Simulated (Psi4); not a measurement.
# HCl (SMILES Cl), step by step

Wanted: a structure relaxation (singlet HCl, PBE0/6-31G*), then the energy (doublet HCl+, UPBE0/6-31G*), then a structure relaxation (doublet HCl+, UPBE0/6-31G*), then a single-point energy (singlet HCl, PBE0/6-31G*) of ClH. 

The results are computed with Psi4 1.11.

**The experiment to reproduce.**

From NIST CCCBDB, for the gas: adiabatic ionisation energy 12.74 eV.

How close the calculation comes is told below.

### 1 The structure to begin with

HCl has 2 atoms, charge 0, and is taken as a singlet. SMILES: `Cl`. The coordinates come from a PBE0-D4/def2-TZVP relaxation. The run starts from this shape.

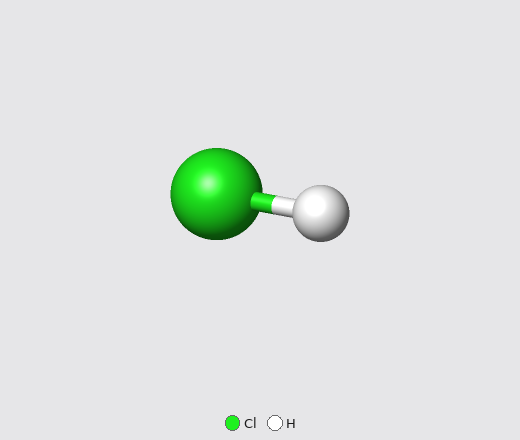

The structure, seen from a chosen angle (chlorine green, hydrogen white).

### 2 A structure relaxation at PBE0/6-31G(d) (density fitting, Cartesian functions) (run 1)

File run.py:

```python
import psi4

psi4.set_memory('1600 MB')
psi4.set_num_threads(1)
psi4.core.set_output_file('run.log', False)

geom = psi4.geometry("""
0 1
Cl
H 1 1.278791
""")

psi4.set_options({
    'basis': '6-31G*',
    'reference': 'rks',
})

E = psi4.optimize('PBE0')
print(f'total energy {E:.8f} hartree = {E * 27.211386:.5f} eV')
print(geom.to_string(dtype='xyz', units='Angstrom'))
```

On the command line:

```bash
$ python run.py
```

run.log:

```text
[...]
  Running in c2v symmetry.
[...]
  Nuclear repulsion =    7.034779398189383
[...]
  Multiplicity = 1
[...]
  Nalpha       = 9
  Nbeta        = 9
[...]
    Number of basis functions: 21
[...]
   @DF-RKS iter   1:  -460.60350448497240   -6.54846e-02   1.44337e-02 DIIS/ADIIS
[...]
   @DF-RKS iter   6:  -460.62566431127817   -2.27374e-13   8.07341e-09 DIIS
[...]
  @DF-RKS Final Energy:  -460.62566431127817
   => Energetics <=
    Nuclear Repulsion Energy =              7.0069158359391626
    One-Electron Energy =                -649.8323651883506500
    Two-Electron Energy =                 203.6717242104482750
    DFT Exchange-Correlation Energy =     -21.4719391693149610
    Empirical Dispersion Energy =           0.0000000000000000
    VV10 Nonlocal Energy =                  0.0000000000000000
    Total Energy =                       -460.6256643112782285
[...]
 Multipole Moments:
 ------------------------------------------------------------------------------------
     Multipole            Electronic (a.u.)      Nuclear  (a.u.)        Total (a.u.)
 ------------------------------------------------------------------------------------
 L = 1.  Multiply by 2.5417464519 to convert [e a0] to [Debye]
 Dipole X            :          0.0000000            0.0000000            0.0000000
 Dipole Y            :          0.0000000            0.0000000            0.0000000
 Dipole Z            :         -0.6059330            1.2028022            0.5968692
 Magnitude           :                                                    0.5968692
[...]
  -Total Gradient:
     Atom            X                  Y                   Z
    ------   -----------------  -----------------  -----------------
       1        0.000000000000     0.000000000000    -0.000183062053
       2       -0.000000000000     0.000000000000     0.000187953862
[...]
```

The script printed:

```text
Some dependencies such as QCElemental have not yet finished migration to pydantic v2. If issues are encountered please downgrade pydantic or upgrade QCElemental as appropriate
Optimizer: Optimization complete!
total energy -460.62566431 hartree = -12534.26275 eV
2
0 1 ClH
Cl                    0.000000000000     0.000000000000    -0.035965594097
H                     0.000000000000     0.000000000000     1.247910620777
```

Run time: 2.6 s. Hardware: 1 thread of AMD EPYC 9R45 (Zen 5), shared host; peak memory 0.24 GiB.

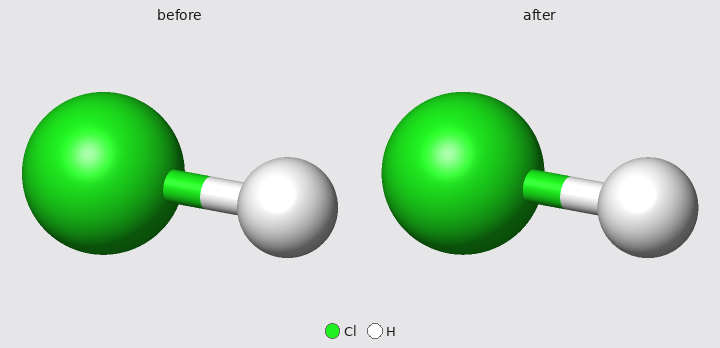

Before and after, at one scale.

After the run. Bond lengths: Cl1–H2 1.284 Å.

### 3 The doublet cation: a single-point energy at UPBE0/6-31G(d) (density fitting, Cartesian functions) (run 2)

File clh.py:

```python
import psi4

psi4.set_memory(1600000000)
psi4.set_num_threads(1)
psi4.core.set_output_file('output.dat', False)

molecule = psi4.geometry("""
1 2
Cl     0.546121    -0.178540     0.280862
H     -0.550221     0.179880    -0.282971
""")

psi4.set_options({
    'basis': '6-31G*',
    'reference': 'uks',
})

e_tot, wfn = psi4.energy("pbe0", return_wfn=True)
print(f'total energy {e_tot:.8f} hartree = {e_tot * 27.211386:.5f} eV')
```

On the command line:

```bash
$ python clh.py
```

output.dat:

```text
[...]
  Running in c2v symmetry.
[...]
  Nuclear repulsion =    7.006915423320683
[...]
  Multiplicity = 2
[...]
  Nalpha       = 9
  Nbeta        = 8
[...]
    Number of basis functions: 21
[...]
   @DF-UKS iter   1:  -460.14517317377317    3.90026e-01   1.02608e-02 DIIS/ADIIS
[...]
   @DF-UKS iter   8:  -460.15925359457043   -1.45729e-09   3.57069e-07 DIIS
[...]
   @S^2 Observed:                7.530250841E-01
[...]
  @DF-UKS Final Energy:  -460.15925359457043
   => Energetics <=
    Nuclear Repulsion Energy =              7.0069154233206827
    One-Electron Energy =                -642.2492674909984771
    Two-Electron Energy =                 196.2970725661249105
    DFT Exchange-Correlation Energy =     -21.2139740930175940
    Empirical Dispersion Energy =           0.0000000000000000
    VV10 Nonlocal Energy =                  0.0000000000000000
    Total Energy =                       -460.1592535945704299
[...]
 Multipole Moments:
 ------------------------------------------------------------------------------------
     Multipole            Electronic (a.u.)      Nuclear  (a.u.)        Total (a.u.)
 ------------------------------------------------------------------------------------
 L = 1.  Multiply by 2.5417464519 to convert [e a0] to [Debye]
 Dipole X            :          0.0000000           -0.0000000           -0.0000000
 Dipole Y            :          0.0000000            0.0000000            0.0000000
 Dipole Z            :          0.4442791           -1.2028023           -0.7585232
 Magnitude           :                                                    0.7585232
[...]
```

Standard output:

```text
total energy -460.15925359 hartree = -12521.57107 eV
```

Wall time 1.9 s (1 thread of AMD EPYC 9R45 (Zen 5), shared host); peak memory 0.21 GiB.

### 4 The doublet cation: a structure relaxation at UPBE0/6-31G(d) (density fitting, Cartesian functions) (run 3)

File input.dat:

```
memory 1600 MB

molecule molecule1 {
  1 2
  Cl     1.03201912    -0.33739170     0.53075226
  H     -1.03976700     0.33992394    -0.53473769
  units bohr
  symmetry c1
}

set reference uks

e_tot, wfn = optimize('pbe0/6-31G*', return_wfn=True)
print_variables()
```

On the command line:

```bash
$ psi4 -n 1 input.dat output.dat
```

output.dat:

```text
[...]
  Running in c1 symmetry.
[...]
  Nuclear repulsion =    7.006915421842127
[...]
  Multiplicity = 2
[...]
  Nalpha       = 9
  Nbeta        = 8
[...]
    Number of basis functions: 21
[...]
   @DF-UKS iter   1:  -460.14517317387993    3.90026e-01   6.50055e-03 DIIS/ADIIS
[...]
   @DF-UKS iter   6:  -460.15983847162045    0.00000e+00   4.36181e-09 DIIS
[...]
   @S^2 Observed:                7.530634415E-01
[...]
    Orbital Energies [Eh]
    ---------------------
    Alpha Occupied:
       1A   -102.175871     2A     -9.987466     3A     -7.733440
       4A     -7.717408     5A     -7.706850     6A     -1.288150
       7A     -0.861854     8A     -0.791188     9A     -0.727984
    Alpha Virtual:
      10A     -0.306437    11A      0.057448    12A      0.112503
      13A      0.117592    14A      0.143943    15A      0.382615
      16A      0.396364    17A      0.428267    18A      0.433699
      19A      0.448108    20A      0.791242    21A      3.813900
    Beta Occupied:
[...]
  @DF-UKS Final Energy:  -460.15983847162045
   => Energetics <=
    Nuclear Repulsion Energy =              6.8308174203255723
    One-Electron Energy =                -641.9464800101848141
    Two-Electron Energy =                 196.1619075617841759
    DFT Exchange-Correlation Energy =     -21.2060834435454062
    Empirical Dispersion Energy =           0.0000000000000000
    VV10 Nonlocal Energy =                  0.0000000000000000
    Total Energy =                       -460.1598384716204464
[...]
  -Total Gradient:
     Atom            X                  Y                   Z
    ------   -----------------  -----------------  -----------------
       1       -0.000000000000    -0.000000000000    -0.000045314246
       2        0.000000000000    -0.000000000000     0.000042565176
[...]
```

Standard output:

```text
Optimizer: Optimization complete!
```

Run time: 3.9 s. Hardware: 1 thread of AMD EPYC 9R45 (Zen 5), shared host; peak memory 0.25 GiB.

Steps, from the record of the run:

```
step  energy from the first frame kept (eV)  largest force (eV/Å)
   0                                 0.0000                0.9915
   1                                -0.0159                0.0241
   2                                -0.0159                0.0023
```

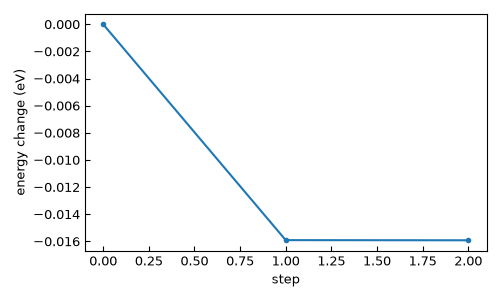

Energy along the run.

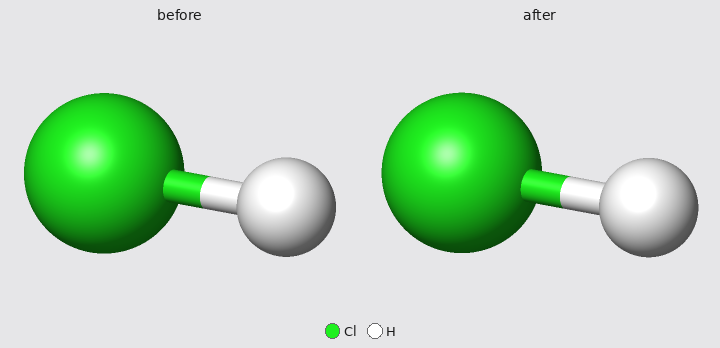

Before and after, at one scale.

After the run. Bond lengths: Cl1–H2 1.317 Å.

### 5 The energy at PBE0/6-31G(d) (density fitting, Cartesian functions) (run 4)

File input.in:

```
memory 1600 MB

molecule {
  Cl
  H 1 R2

  R2 = 1.316975
}

set basis 6-31G*

energy('pbe0')
```

On the command line:

```bash
$ psi4 input.in input.out -n 1
```

input.out:

```text
[...]
  Running in c2v symmetry.
[...]
  Nuclear repulsion =    6.830814997543611
[...]
  Multiplicity = 1
[...]
  Nalpha       = 9
  Nbeta        = 9
[...]
    Number of basis functions: 21
[...]
   @DF-RKS iter   1:  -460.60141179856635   -8.44237e-02   1.47272e-02 DIIS/ADIIS
[...]
   @DF-RKS iter   6:  -460.62503811828731   -3.62627e-09   5.12109e-07 DIIS
[...]
    Orbital Energies [Eh]
    ---------------------
    Doubly Occupied:
       1A1  -101.726303     2A1    -9.542949     3A1    -7.279507
       1B2    -7.269150     1B1    -7.269150     4A1    -0.865503
       5A1    -0.484803     2B2    -0.342996     2B1    -0.342996
[...]
  @DF-RKS Final Energy:  -460.62503811828731
   => Energetics <=
    Nuclear Repulsion Energy =              6.8308149975436114
    One-Electron Energy =                -649.4955837300836947
    Two-Electron Energy =                 203.5031058973737856
    DFT Exchange-Correlation Energy =     -21.4633752831209996
    Empirical Dispersion Energy =           0.0000000000000000
    VV10 Nonlocal Energy =                  0.0000000000000000
    Total Energy =                       -460.6250381182873639
[...]
 Multipole Moments:
 ------------------------------------------------------------------------------------
     Multipole            Electronic (a.u.)      Nuclear  (a.u.)        Total (a.u.)
 ------------------------------------------------------------------------------------
 L = 1.  Multiply by 2.5417464519 to convert [e a0] to [Debye]
 Dipole X            :          0.0000000            0.0000000            0.0000000
 Dipole Y            :          0.0000000            0.0000000            0.0000000
 Dipole Z            :         -0.6292811            1.2338109            0.6045297
 Magnitude           :                                                    0.6045297
[...]
```

Run time: 1.5 s. Hardware: 1 thread of AMD EPYC 9R45 (Zen 5), shared host; peak memory 0.21 GiB.

### 6 What came out

| quantity | value |
| --- | --- |
| run 1, PBE0/6-31G*: total energy at the end | -460.62566 Eh |
| run 1, PBE0/6-31G*: dipole moment | 1.52 D |
| run 1, PBE0/6-31G*: HOMO energy | -9.35 eV |
| run 1, PBE0/6-31G*: LUMO energy | 0.66 eV |
| run 1, PBE0/6-31G*: HOMO–LUMO gap | 10.01 eV |
| run 1, PBE0/6-31G*: bond length | 1.284 Å |
| doublet cation, run 2: total energy | -460.15925 Eh |
| doublet cation, run 2: HOMO energy (highest over α and β) | -19.33 eV |
| doublet cation, run 2: LUMO energy (lowest over α and β) | -15.93 eV |
| doublet cation, run 2: ⟨S²⟩ | 0.753 |
| doublet cation, run 3: total energy at the end | -460.15984 Eh |
| doublet cation, run 3: HOMO energy (highest over α and β) | -19.28 eV |
| doublet cation, run 3: LUMO energy (lowest over α and β) | -15.88 eV |
| doublet cation, run 3: bond length | 1.317 Å |
| doublet cation, run 3: ⟨S²⟩ | 0.753 |
| run 4, PBE0/6-31G*: total energy | -460.62504 Eh |
| run 4, PBE0/6-31G*: dipole moment | 1.54 D |
| run 4, PBE0/6-31G*: HOMO energy | -9.33 eV |
| run 4, PBE0/6-31G*: LUMO energy | 0.34 eV |
| run 4, PBE0/6-31G*: HOMO–LUMO gap | 9.67 eV |
| adiabatic ionisation energy (to the doublet cation, no zero-point term) | 12.676 eV |

The adiabatic ionisation energy (to the doublet cation, no zero-point term) is 12.68 eV (292 kcal/mol). The measured adiabatic value is 12.74 eV (NIST CCCBDB), which includes the change in zero-point energy. The optimisation (run 1, PBE0/6-31G*) took 2 steps and changed the energy by -0.000 eV. The optimisation (doublet cation, run 3) took 3 steps and changed the energy by -0.016 eV.
